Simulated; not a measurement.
# Charge state 0 of W_Al in Al2O3 (R-3c)

How does the lattice of Al2O3 (R-3c) respond to W_Al at charge 0, and which states lie at the filling edge? The model is a cell of 80 host atoms with 1 Al taken out and 1 W put in.

Program: an electronic-structure code. Level of theory: plane-wave PAW DFT, PBEsol; relaxation and single points of a defect supercell. Results are calculated unless marked as measured.

## Step 1: Set-up

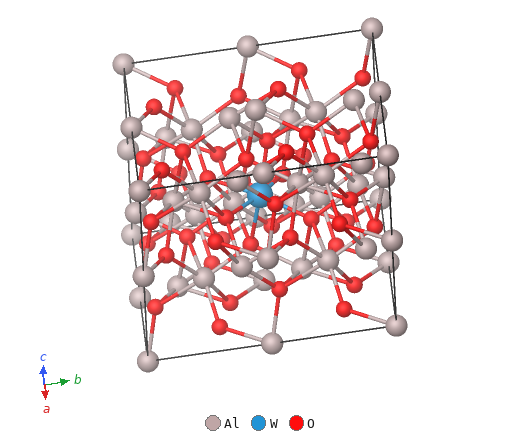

The cell as given, slightly off an axis (aluminium light grey, tungsten blue, oxygen red). Bonds to atoms that aren't drawn are left out. Some periodic images of atoms are drawn too.

The cell holds 80 atoms: 31 Al, 1 W and 48 O. Its edges and angles: a = 10.278 Å, b = 10.278 Å, c = 10.278 Å, α = 55.3°, β = 55.3°, γ = 55.3°. It derives from Al2O3 (space group R-3c). Nearest the centre at fractional (0.426, 0.426, 0.426): W2 at 0.00 Å, O49 at 1.86 Å, O20 at 1.86 Å, O26 at 1.86 Å, O47 at 1.97 Å, O25 at 1.97 Å, O18 at 1.97 Å, Al1 at 2.66 Å.

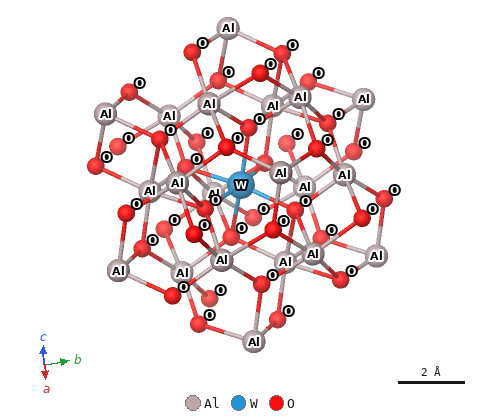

The atoms within 5 Å of the centre.

Known beforehand: the electronic dielectric constant, (3.29, 3.29, 3.26), and the static one, (9.66, 9.66, 11.75), from a response run on this crystal (DFPT, PBEsol) at that run's own cell.

The cell's shortest repeat is 9.5 Å.

The total moment is held at 3 μB.

## Step 2: Relaxation, PBEsol

Random displacements of about 0.05 Å break the site symmetry at the start, so that the relaxation can reach a distorted minimum if there is one. Forces are taken at one point at (¼, ¼, ¼). The moment is locked at 3 μB to get this spin state; other moments, where tried, are runs of their own.

Contents of q0_M3.relax/input.yaml:

```yaml
crystal:
  lattice:
    - [4.77330533, 2.75586912, 8.67524507]
    - [-4.77330533, 2.75586912, 8.67524507]
    - [0.0, -5.51173823, 8.67524507]
  atoms:
    - { symbol: Al, position: [0.3239766, 0.3239766, 0.3239766] }
    - { symbol: W, position: [0.4260234, 0.4260234, 0.4260234], spin: 3.0 }
    - { symbol: Al, position: [0.0739766, 0.0739766, 0.0739766] }
    - { symbol: Al, position: [0.1760234, 0.1760234, 0.1760234] }
    - { symbol: O, position: [0.22208415, 0.02791585, 0.375] }
    - { symbol: O, position: [0.47208415, 0.125, 0.27791585] }
    - { symbol: O, position: [0.02791585, 0.375, 0.22208415] }
    - { symbol: O, position: [0.375, 0.22208415, 0.02791585] }
    - { symbol: O, position: [0.125, 0.27791585, 0.47208415] }
    - { symbol: O, position: [0.27791585, 0.47208415, 0.125] }
    - { symbol: Al, position: [0.3239766, 0.3239766, 0.8239766] }
    - { symbol: Al, position: [0.4260234, 0.4260234, 0.9260234] }
    - { symbol: Al, position: [0.0739766, 0.0739766, 0.5739766] }
    - { symbol: Al, position: [0.1760234, 0.1760234, 0.6760234] }
    - { symbol: O, position: [0.22208415, 0.02791585, 0.875] }
    - { symbol: O, position: [0.47208415, 0.125, 0.77791585] }
    - { symbol: O, position: [0.02791585, 0.375, 0.72208415] }
    - { symbol: O, position: [0.375, 0.22208415, 0.52791585] }
    - { symbol: O, position: [0.125, 0.27791585, 0.97208415] }
    - { symbol: O, position: [0.27791585, 0.47208415, 0.625] }
    - { symbol: Al, position: [0.3239766, 0.8239766, 0.3239766] }
    - { symbol: Al, position: [0.4260234, 0.9260234, 0.4260234] }
    - { symbol: Al, position: [0.0739766, 0.5739766, 0.0739766] }
    - { symbol: Al, position: [0.1760234, 0.6760234, 0.1760234] }
    - { symbol: O, position: [0.22208415, 0.52791585, 0.375] }
    - { symbol: O, position: [0.47208415, 0.625, 0.27791585] }
    - { symbol: O, position: [0.02791585, 0.875, 0.22208415] }
    - { symbol: O, position: [0.375, 0.72208415, 0.02791585] }
    - { symbol: O, position: [0.125, 0.77791585, 0.47208415] }
    - { symbol: O, position: [0.27791585, 0.97208415, 0.125] }
    - { symbol: Al, position: [0.3239766, 0.8239766, 0.8239766] }
    - { symbol: Al, position: [0.4260234, 0.9260234, 0.9260234] }
    - { symbol: Al, position: [0.0739766, 0.5739766, 0.5739766] }
    - { symbol: Al, position: [0.1760234, 0.6760234, 0.6760234] }
    - { symbol: O, position: [0.22208415, 0.52791585, 0.875] }
    - { symbol: O, position: [0.47208415, 0.625, 0.77791585] }
    - { symbol: O, position: [0.02791585, 0.875, 0.72208415] }
    - { symbol: O, position: [0.375, 0.72208415, 0.52791585] }
    - { symbol: O, position: [0.125, 0.77791585, 0.97208415] }
    - { symbol: O, position: [0.27791585, 0.97208415, 0.625] }
    - { symbol: Al, position: [0.8239766, 0.3239766, 0.3239766] }
    - { symbol: Al, position: [0.9260234, 0.4260234, 0.4260234] }
    - { symbol: Al, position: [0.5739766, 0.0739766, 0.0739766] }
    - { symbol: Al, position: [0.6760234, 0.1760234, 0.1760234] }
    - { symbol: O, position: [0.72208415, 0.02791585, 0.375] }
    - { symbol: O, position: [0.97208415, 0.125, 0.27791585] }
    - { symbol: O, position: [0.52791585, 0.375, 0.22208415] }
    - { symbol: O, position: [0.875, 0.22208415, 0.02791585] }
    - { symbol: O, position: [0.625, 0.27791585, 0.47208415] }
    - { symbol: O, position: [0.77791585, 0.47208415, 0.125] }
    - { symbol: Al, position: [0.8239766, 0.3239766, 0.8239766] }
    - { symbol: Al, position: [0.9260234, 0.4260234, 0.9260234] }
    - { symbol: Al, position: [0.5739766, 0.0739766, 0.5739766] }
    - { symbol: Al, position: [0.6760234, 0.1760234, 0.6760234] }
    - { symbol: O, position: [0.72208415, 0.02791585, 0.875] }
    - { symbol: O, position: [0.97208415, 0.125, 0.77791585] }
    - { symbol: O, position: [0.52791585, 0.375, 0.72208415] }
    - { symbol: O, position: [0.875, 0.22208415, 0.52791585] }
    - { symbol: O, position: [0.625, 0.27791585, 0.97208415] }
    - { symbol: O, position: [0.77791585, 0.47208415, 0.625] }
    - { symbol: Al, position: [0.8239766, 0.8239766, 0.3239766] }
    - { symbol: Al, position: [0.9260234, 0.9260234, 0.4260234] }
    - { symbol: Al, position: [0.5739766, 0.5739766, 0.0739766] }
    - { symbol: Al, position: [0.6760234, 0.6760234, 0.1760234] }
    - { symbol: O, position: [0.72208415, 0.52791585, 0.375] }
    - { symbol: O, position: [0.97208415, 0.625, 0.27791585] }
    - { symbol: O, position: [0.52791585, 0.875, 0.22208415] }
    - { symbol: O, position: [0.875, 0.72208415, 0.02791585] }
    - { symbol: O, position: [0.625, 0.77791585, 0.47208415] }
    - { symbol: O, position: [0.77791585, 0.97208415, 0.125] }
    - { symbol: Al, position: [0.8239766, 0.8239766, 0.8239766] }
    - { symbol: Al, position: [0.9260234, 0.9260234, 0.9260234] }
    - { symbol: Al, position: [0.5739766, 0.5739766, 0.5739766] }
    - { symbol: Al, position: [0.6760234, 0.6760234, 0.6760234] }
    - { symbol: O, position: [0.72208415, 0.52791585, 0.875] }
    - { symbol: O, position: [0.97208415, 0.625, 0.77791585] }
    - { symbol: O, position: [0.52791585, 0.875, 0.72208415] }
    - { symbol: O, position: [0.875, 0.72208415, 0.52791585] }
    - { symbol: O, position: [0.625, 0.77791585, 0.97208415] }
    - { symbol: O, position: [0.77791585, 0.97208415, 0.625] }
  host:
    repeats: [2, 2, 2]
    atoms:
      - { symbol: Al, position: [0.6479532, 0.6479532, 0.6479532] }
      - { symbol: Al, position: [0.8520468, 0.8520468, 0.8520468] }
      # ... 8 more atoms of the perfect host
basis:
  ecutwfc: 420
  xc_grid: 2
hamiltonian:
  xc: pbesol
  pseudopotentials: { kind: paw, paw: { folder: soft_1 }, xc_functional: pbe }
kpoints:
  mp_grid: { grid: [1, 1, 1], shift: [0.25, 0.25, 0.25] }
magnetization:
  spin_polarized: true
  initial_magnetization: 3
  spin_locking: { lock_magnetization: hard }
scf:
  occupations: { method: fixed }
  max_iter: 60
output:
  forces: true
  charged_corrections:
    epsilon: [3.29, 3.29, 3.26]
    static_epsilon: [9.66, 9.66, 11.75]
    defect_position: [0.426023, 0.426023, 0.426023]
relax:
  f_tol: 0.02
  max_steps: 80
  random_displacement: { amplitude: 0.05, seed: 4985 }
checkpoint:
  write: "../q0_M3.relax.run"
  compress: false
  write_wavefunctions: true
  write_every: 100000
```

Command:

```sh
$ dft run input.yaml --threads 4 --pin off --max-ram 15073MiB --backend cpu --events-out ev --progress --plain --runs-dir out
```

Numbers of over 12 decimals in the logs are rounded to 6 here.

The program printed:

```text
[... repeated set-up lines and file paths are left out, and long positions are rounded to six places ...]
Engine: dft, aarch64-unknown-linux-gnu
Pseudopotentials: kind: paw
Pseudopotential: Al, paw, valence charge 3, recommended cutoff 420 eV (normal), soft_1/Al.paw
Pseudopotential: W, paw, valence charge 14, recommended cutoff 420 eV (normal), soft_1/W.paw
Pseudopotential: O, paw, valence charge 6, recommended cutoff 420 eV (normal), soft_1/O.paw
Functional definition: PBEsol
  exchange = pbesol_x
  correlation = pbesol_c
Crystal: 80 atoms, lattice volume = 684.717 Å³
Basis set: ecut = 420 eV, 13355 PW (Γ), exchange–correlation on 144×144×144 points (8 copies of the dense FFT grid, shifted against one another)
Bands: 279, of which v1, the nominal top of the filled ones, is band 198 counted from 1 (197 counted from 0)
Symmetry: 1 space group operations
k-points: 1
Non-local potential: Al, projectors of the file, l = 0: 2, l = 1: 2, l = 2: 1
Non-local potential: W, projectors of the file, l = 0: 3, l = 1: 2, l = 2: 2, l = 3: 1
Non-local potential: O, projectors of the file, l = 0: 2, l = 1: 2, l = 2: 1
PAW form: soft (Blöchl's): semilocal exchange-correlation on the pseudo side does not see the compensation charge
PAW frozen core: Al, regenerated for the run's functional, and the local potential with it (the file was generated under x = pbe(κ = 0.804, μ = 0.219515), c = pbe(β = 0.066725))
PAW frozen core: W, regenerated for the run's functional, and the local potential with it (the file was generated under x = pbe(κ = 0.804, μ = 0.219515), c = pbe(β = 0.066725))
PAW frozen core: O, regenerated for the run's functional, and the local potential with it (the file was generated under x = pbe(κ = 0.804, μ = 0.219515), c = pbe(β = 0.066725))
PAW one-centre angular grid: Al, 110 points (default); XC on 64 Gauss nodes
PAW one-centre angular grid: W, 590 points (default); XC on 64 Gauss nodes
PAW one-centre angular grid: O, 110 points (default); XC on 64 Gauss nodes
Initial density: superposition of atomic densities (chi_scale 0.1, normalization cell, long waves kept (reshape's long-wave potential 0.06 eV rms))
Starting moments: Σ|m| = 3 μB on 1 of 80 sites
Initial wavefunctions: pseudopotential atomic-orbital guess
Functional: x = pbesol(κ = 0.804, μ = 0.123457), c = pbesol(β = 0.046)
SCF iter   1: F=—  HF=-53578.152269 eV  |F-HF|=—  |Δ(HF+E_count)|=         —  Δρ=6.09e-2 (↑6.09e-2 ↓6.09e-2)  dr2=9.19e1  dr2_m=1.20e0  M=3.000 μB ∫|m|=3.036 μB  β_m=0.30  ethr=3.10e-3  ⟨swp⟩=5.0  Hψ=1670  notcnv=0  defer=156
preconditioner: auto → Resta (q_TF=auto, 2.489 Å⁻¹)  ε∞=3.4  [insulator: Δε(μ)=1.354 eV  Ē_g=18.182 eV  n_scr=174 (ndim 8)  ℏωp=27.9 eV  f_vac=0.000  ε∞_Penn≈3.4]
spin=Collinear: Resta preconditioning applied to the charge; magnetization (m = ρ↑ − ρ↓) channel mixes plain (no charge-response kernel on spin).
SCF iter   2: F=—  HF=-53558.615874 eV  |F-HF|=—  |Δ(HF+E_count)|=    1.95e1  Δρ=3.09e-2 (↑3.04e-2 ↓3.09e-2)  dr2=2.32e1  dr2_m=6.39e-1  M=3.000 μB ∫|m|=3.043 μB  β_m=0.44  ethr=3.10e-3  ⟨swp⟩=2.0  Hψ=945  notcnv=0  defer=157
SCF iter   3: F=—  HF=-53552.599035 eV  |F-HF|=—  |Δ(HF+E_count)|=    6.02e0  Δρ=1.29e-2 (↑1.28e-2 ↓1.29e-2)  dr2=2.03e0  dr2_m=1.10e-1  M=3.000 μB ∫|m|=3.055 μB  β_m=0.69  ethr=3.10e-3  ⟨swp⟩=2.5  Hψ=796  notcnv=0  defer=157
SCF iter   4: F=—  HF=-53552.265700 eV  |F-HF|=—  |Δ(HF+E_count)|=   3.33e-1  Δρ=1.11e-3 (↑1.11e-3 ↓1.02e-3)  dr2=2.20e-2  dr2_m=3.99e-4  M=3.000 μB ∫|m|=3.077 μB  β_m=0.69  ethr=5.13e-4  ⟨swp⟩=2.5  Hψ=694  notcnv=0  defer=157
SCF iter   5: F=—  HF=-53552.269720 eV  |F-HF|=—  |Δ(HF+E_count)|=   4.02e-3  Δρ=4.22e-4 (↑3.99e-4 ↓4.22e-4)  dr2=2.66e-3  dr2_m=1.18e-4  M=3.000 μB ∫|m|=3.069 μB  β_m=0.79  ethr=5.57e-6  ⟨swp⟩=3.0  Hψ=895  notcnv=0  defer=159
SCF iter   6: F=—  HF=-53552.271965 eV  |F-HF|=—  |Δ(HF+E_count)|=   2.25e-3  Δρ=2.27e-4 (↑2.27e-4 ↓2.20e-4)  dr2=9.56e-4  dr2_m=4.78e-6  M=3.000 μB ∫|m|=3.069 μB  β_m=0.72  ethr=6.72e-7  ⟨swp⟩=2.0  Hψ=831  notcnv=0  defer=159
SCF iter   7: F=—  HF=-53552.271927 eV  |F-HF|=—  |Δ(HF+E_count)|=   3.78e-5  Δρ=4.23e-5 (↑4.10e-5 ↓4.23e-5)  dr2=4.71e-5  dr2_m=7.49e-8  M=3.000 μB ∫|m|=3.069 μB  β_m=0.83  ethr=2.42e-7  ⟨swp⟩=2.0  Hψ=774  notcnv=0  defer=159
SCF iter   8: F=-53552.271945 eV  HF=-53552.271946 eV  |F-HF|=1.69e-6  |Δ(HF+E_count)|=   1.94e-5  Δρ=1.68e-5 (↑1.68e-5 ↓1.57e-5)  dr2=6.62e-6  dr2_m=8.30e-8  M=3.000 μB ∫|m|=3.069 μB  ethr=2.53e-9  ⟨swp⟩=4.0  Hψ=1378  notcnv=0
SCF 1 converged in 8 iterations: F = -53552.271945 eV  dr2 = 6.62e-6
  greatest PAW one-centre occupation: 1.001 electrons in one spin orbital (limit 2), on the W atom at site 1 (counted from 0), in its partial waves of l = 1
relax step   1: F+E_penalty+E_count = -53552.27194480 eV  Δ(F+E_penalty+E_count) = +0.000e0 eV  max|allowed force component| = 6.662e0 eV/Å  Δτ_max = 0.0000 Å  (8 SCF iters, dr2 threshold 1.00e-5 eV, accepted)
[... the SCF cycles and remarks between the steps are left out from here to the last step ...]
relax step   2: F+E_penalty+E_count = -53555.93352203 eV  Δ(F+E_penalty+E_count) = -3.662e0 eV  max|allowed force component| = 1.691e0 eV/Å  Δτ_max = 0.1495 Å  (6 SCF iters, dr2 threshold 1.00e-4 eV, accepted)
relax step   3: F+E_penalty+E_count = -53556.83894548 eV  Δ(F+E_penalty+E_count) = -9.054e-1 eV  max|allowed force component| = 2.886e-1 eV/Å  Δτ_max = 0.0670 Å  (6 SCF iters, dr2 threshold 1.00e-4 eV, accepted)
relax step   4: F+E_penalty+E_count = -53556.86548291 eV  Δ(F+E_penalty+E_count) = -2.654e-2 eV  max|allowed force component| = 4.802e-2 eV/Å  Δτ_max = 0.0111 Å  (5 SCF iters, dr2 threshold 5.21e-6 eV, accepted)
SCF iter   1: F=—  HF=-53556.865312 eV  |F-HF|=—  |Δ(HF+E_count)|=         —  Δρ=7.11e-5 (↑7.11e-5 ↓6.91e-5)  dr2=1.02e-4  dr2_m=4.14e-6  M=3.000 μB ∫|m|=3.095 μB  β_m=0.30  ethr=4.43e-7  ⟨swp⟩=4.0  Hψ=1065  notcnv=0  defer=159
SCF iter   2: F=—  HF=-53556.865289 eV  |F-HF|=—  |Δ(HF+E_count)|=   2.33e-5  Δρ=5.00e-5 (↑5.00e-5 ↓4.74e-5)  dr2=5.02e-5  dr2_m=2.14e-6  M=3.000 μB ∫|m|=3.095 μB  β_m=0.63  ethr=2.59e-8  ⟨swp⟩=1.0  Hψ=574  notcnv=0  defer=156
SCF iter   3: F=—  HF=-53556.865765 eV  |F-HF|=—  |Δ(HF+E_count)|=   4.76e-4  Δρ=1.18e-5 (↑1.05e-5 ↓1.18e-5)  dr2=2.81e-6  dr2_m=2.90e-8  M=3.000 μB ∫|m|=3.095 μB  β_m=0.60  ethr=1.27e-8  ⟨swp⟩=2.0  Hψ=769  notcnv=0  defer=155
SCF iter   4: F=—  HF=-53556.865764 eV  |F-HF|=—  |Δ(HF+E_count)|=   5.55e-7  Δρ=3.84e-6 (↑3.84e-6 ↓3.78e-6)  dr2=2.76e-7  dr2_m=1.31e-9  M=3.000 μB ∫|m|=3.095 μB  β_m=0.78  ethr=7.12e-10  ⟨swp⟩=2.0  Hψ=766  notcnv=0  defer=155
SCF iter   5: F=-53556.865764 eV  HF=-53556.865764 eV  |F-HF|=2.94e-8  |Δ(HF+E_count)|=   3.90e-8  Δρ=1.40e-6 (↑1.37e-6 ↓1.40e-6)  dr2=3.82e-8  dr2_m=1.03e-10  M=3.000 μB ∫|m|=3.095 μB  ethr=2.53e-11  ⟨swp⟩=3.0  Hψ=1344  notcnv=0
SCF 5 converged in 5 iterations: F = -53556.865764 eV  dr2 = 3.82e-8
relax step   5: F+E_penalty+E_count = -53556.86576408 eV  Δ(F+E_penalty+E_count) = -2.812e-4 eV  max|allowed force component| = 3.923e-3 eV/Å  Δτ_max = 0.0016 Å  (5 SCF iters, accepted)
NSCF: frozen V_eff on 1 k-points
the band table was solved once a step of the walk had ended and its energy, with any forces and stress, was formed, with the checks that follow a solve (2889 applications of the Hamiltonian). They found nothing against the state; [...]
SCF converged after 5 iterations
Magnetization: 3.0000 μB (199.0000 up, 196.0000 down)
Absolute magnetization: 3.1063 μB (∫|ρ↑−ρ↓|, with the PAW one-centre terms)
Spin contamination: 0.0065 ħ² per cell (⟨S²⟩ above its minimum at these occupations)
Per-site moments (μB) at R_I (Å): [(0.000880416, 0.760751), (1.248677, 0.838956), (0.000188454, 0.766856), [... 77 left out ...]
Free energy (F): -53556.865764 eV
Harris-Foulkes:  -53556.865764 eV  (|F-HF|=2.94e-8)
Internal energy: -53556.865764 eV  (E = F + TS)
E sigma→0 (E₀):  -53556.865764 eV
Fermi energy:    11.753644 (↑ 11.753644, ↓ 7.800451) eV
--- Per-component energies (eV) ---
  E_band       = 317.804007
  E_kinetic    = 9505.481202
  E_local      = -16850.824404  (includes V_loc(G=0)·N_el)
  E_nonlocal   = 2800.104555
  E_hartree    = 6435.722332
  E_xc         = -4910.038711
  E_vxc        = -5618.114703  (∫ρ·V_xc dr)
  E_paw        = -30176.905864  (= ΣΔE_a)
  E_vpaw       = -2390.326327  (= ΣTr[D̂ρ^β])
  E_aug_tail   = 0.038240  (compensation charges beyond the density's cutoff)
  E_ewald      = -20362.952102
  E_core_change = 2.508989  (= ΣΔE_core)
  E_smearing   = -0.000000  (= −TS)
  E_closure    = -0.000000  (closes the sum)
  Σ components = -53556.865764   (vs F -53556.865764, Δ=0.00e0)
--- Forces (eV/Å), atoms counted from 1 ---
  atom   1  Al     0.00034217     0.00016709     0.00155052
  atom   2  W     -0.00054674    -0.00050631    -0.00392306
  [... 15 atoms left out ...]
  atom  18  O      0.00004025     0.00162027     0.00041498
  [... 1 atom left out ...]
  atom  20  O     -0.00063012    -0.00049595     0.00049148
  [... 4 atoms left out ...]
  atom  25  O      0.00115264    -0.00122660     0.00019468
  atom  26  O     -0.00013901     0.00028289     0.00028114
  [... 20 atoms left out ...]
  atom  47  O     -0.00145351    -0.00078784     0.00078854
  [... 1 atom left out ...]
  atom  49  O      0.00106306    -0.00064447     0.00085925
  [... 3 atoms left out ...]
  atom  53  Al     0.00009367     0.00021899     0.00002827
  [... 9 atoms left out ...]
  atom  63  Al     0.00015775    -0.00059150    -0.00019903
  [... 17 atoms left out ...]
  max |Σ_I F_I| component: 2.17e-5 eV/Å
--- Band table (eV) ---
  k-point 0 ↑: bands = ["-62.9555", "-27.5771", "-27.5771", "-27.5451", [... 271 left out ...] "20.8744", "20.8972", "20.9993", "21.0290"]
  k-point 0 ↓: bands = ["-61.9381", "-26.2356", "-26.2356", "-26.1775", [... 271 left out ...] "20.9200", "20.9388", "21.0265", "21.0605"]
--- Relaxed structure (5 steps of the walk, 5 accepted, 0 SCFs on fresh bases) ---
  F+E_penalty+E_count = -53556.86576408 eV   max|allowed force component| = 3.923e-3 eV/Å
  atoms:
    - { symbol: Al, position: [0.322417, 0.322137, 0.322007] }
    - { symbol: W, position: [0.426028, 0.425731, 0.425597] }
    [... 15 atoms left out ...]
    - { symbol: O, position: [0.376501, 0.208040, 0.532038] }
    [... 1 atom left out ...]
    - { symbol: O, position: [0.262146, 0.474668, 0.643602] }
    [... 4 atoms left out ...]
    - { symbol: O, position: [0.208336, 0.532165, 0.376079] }
    - { symbol: O, position: [0.474965, 0.643734, 0.261722] }
    [... 20 atoms left out ...]
    - { symbol: O, position: [0.532453, 0.376215, 0.207907] }
    [... 1 atom left out ...]
    - { symbol: O, position: [0.644022, 0.261853, 0.474541] }
    [... 3 atoms left out ...]
    - { symbol: Al, position: [0.578177, 0.067901, 0.576422] }
    [... 9 atoms left out ...]
    - { symbol: Al, position: [0.576840, 0.577892, 0.067770] }
    [... 17 atoms left out ...]
```

Run time: 91 s. Hardware: 4 threads of Arm Neoverse V1, shared host; peak memory 2.4 GiB.

Step by step:

```tsv
step	energy less that of the first step (eV)	largest force component (eV/Å)
1	0.0000	6.6618
2	-3.6616	1.6908
3	-4.5670	0.2886
4	-4.5935	0.0480
5	-4.5938	0.0039
```

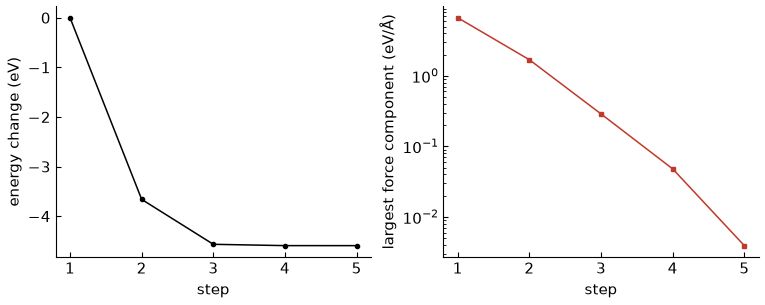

Energy and largest force along the relaxation.

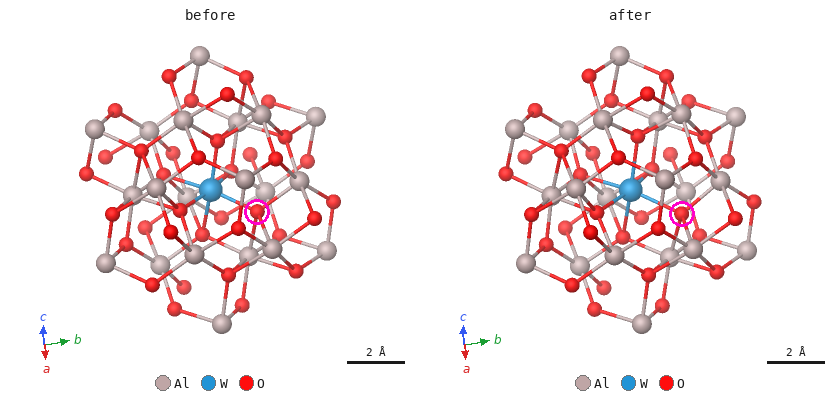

Before and after: the atoms that start within 5 Å of the centre. O26, which moves most, is ringed if it is among them.

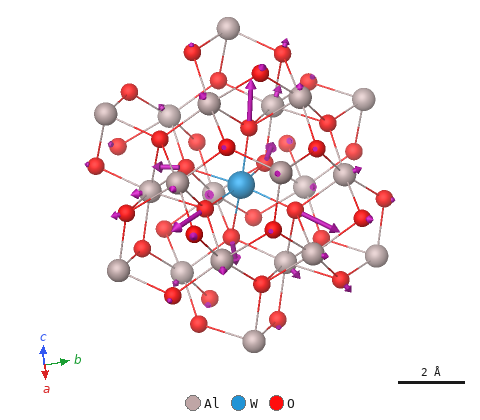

Displacements in the relaxation from the typed sites near the centre, exaggerated, the mean shift taken out; the longest in the cell stands for 0.17 Å.

The atoms that moved most (Å, from the sites as typed, ahead of the random displacement, the mean shift of all atoms taken out):

```tsv
atom	dx	dy	dz	length
O26	-0.077	0.147	0.048	0.173
O49	0.166	-0.007	0.048	0.173
O20	-0.089	-0.140	0.048	0.173
O47	0.014	0.092	-0.072	0.118
O18	0.073	-0.059	-0.072	0.118
O25	-0.087	-0.034	-0.072	0.118
Al63	-0.006	0.051	0.006	0.052
Al53	0.048	-0.020	0.006	0.052
```

The largest force component ends at 0.0039 eV/Å, within the tolerance of 0.02 eV/Å. The energy fell by 4.59 eV, counted from the randomly displaced start.

Neighbours of W2 at the end:

```tsv
atom	distance (Å)
O49	2.034
O26	2.034
O20	2.034
O47	2.083
O25	2.083
O18	2.083
Al1	2.696
Al63	2.847
Al33	2.847
Al53	2.847
```

(Part 1 of 2 ends here.)

[Logs are printed without paths, hosts, clocks, repeated set-up lines and the standing remarks that a program may print on its own settings, such as how far it seeks lower states.]

[Hosts, paths, dates, database ids (printed as entryN), source tags and the programs' standing remarks are cut or masked in the printed files.]

[A defect's name tells the site on which it was built; relaxed atoms can leave that site.]

[For some hosts the program warned that the k-mesh of the response run may be too coarse for force constants and the static dielectric constant; such warnings are not shown here.]
